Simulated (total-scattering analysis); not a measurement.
# Neighbours in liquid Cu₀.₅₅Au₀.₄₅

Liquid Cu₀.₅₅Au₀.₄₅ at 1750 K, in a periodic box of 500 atoms; classical molecular dynamics, EAM universal-3 functions (Foiles, Baskes and Daw, Phys. Rev. B 33, 7983 (1986)). The density is 12.58 g/cm³. All curves are averages over 5.2 ps.

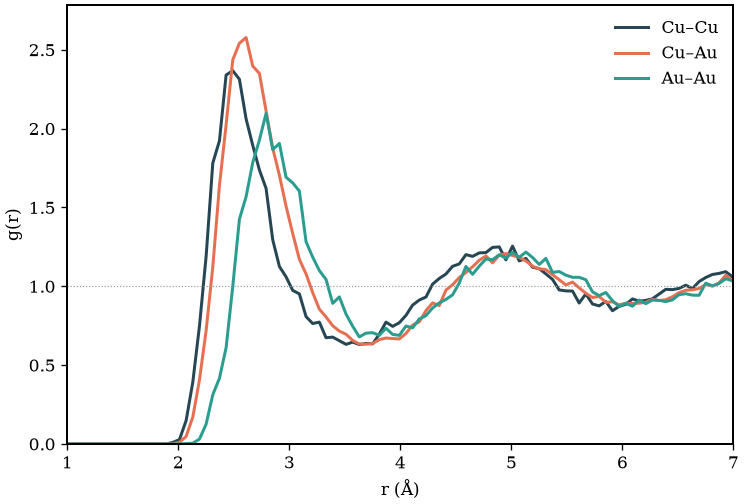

The Cu–Cu curve has its first peak at 2.46 Å and its first minimum at 3.56 Å. Counting up to there gives 6.00 Cu atoms around each Cu. g(r) doesn't fall to zero there (it stays at 0.65), so the count depends somewhat on where the shell is taken to end. At larger r the curves settle towards 1, since the order is only local. Where g is still large at the end of a shell, the count depends much on where that end is set.

| pair a–b | first peak (Å) | end of the first shell (Å) | g there | b around a | a around b |
| --- | --- | --- | --- | --- | --- |
| Cu–Cu | 2.46 | 3.56 | 0.65 | 6.00 | 6.00 |
| Cu–Au | 2.60 | 3.70 | 0.64 | 5.95 | 7.38 |
| Au–Au | 2.79 | 3.76 | 0.70 | 5.56 | 5.56 |

Values given without a source come from calculations.

Cost of the run (LAMMPS, dynamics of 29500 steps in all, Cu277Au223, 500 atoms): 21 s of wall time on 1 thread of Arm Neoverse V1, shared host.
